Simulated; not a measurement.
# Structure of NaF

Villiaumite (NaF) (space group Fm3̄m, No. 225); a = 4.630 Å. The picture shows the structure after relaxing cell and atoms with PBEsol.

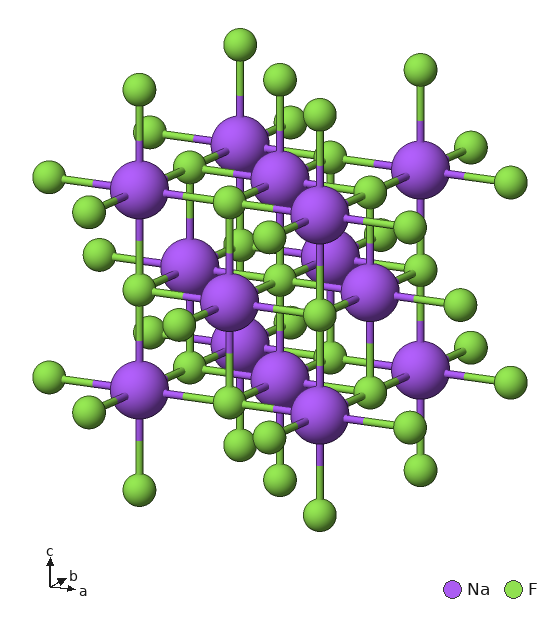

Atoms beyond the cell are drawn where they complete the neighbours of those inside.

## Exercises

1. How many F atoms surround each Na, and how are they arranged?
2. And seen from F: to which atoms is it bound?
3. Which formula do these two numbers give?

## Answers

1. Six F, at the corners of a regular octahedron, 2.31 Å away.
2. To six Na.
3. Each Na has 6 bonds to F and each F has 6 to Na, so there is 6/6 = 1 F for each Na: NaF.

The run (cell relaxation, PBEsol, NaF, 2 atoms, k-mesh 8×8×8, cutoff 420 eV) took 0.96 s on 4 threads of Arm Neoverse V2, shared host.
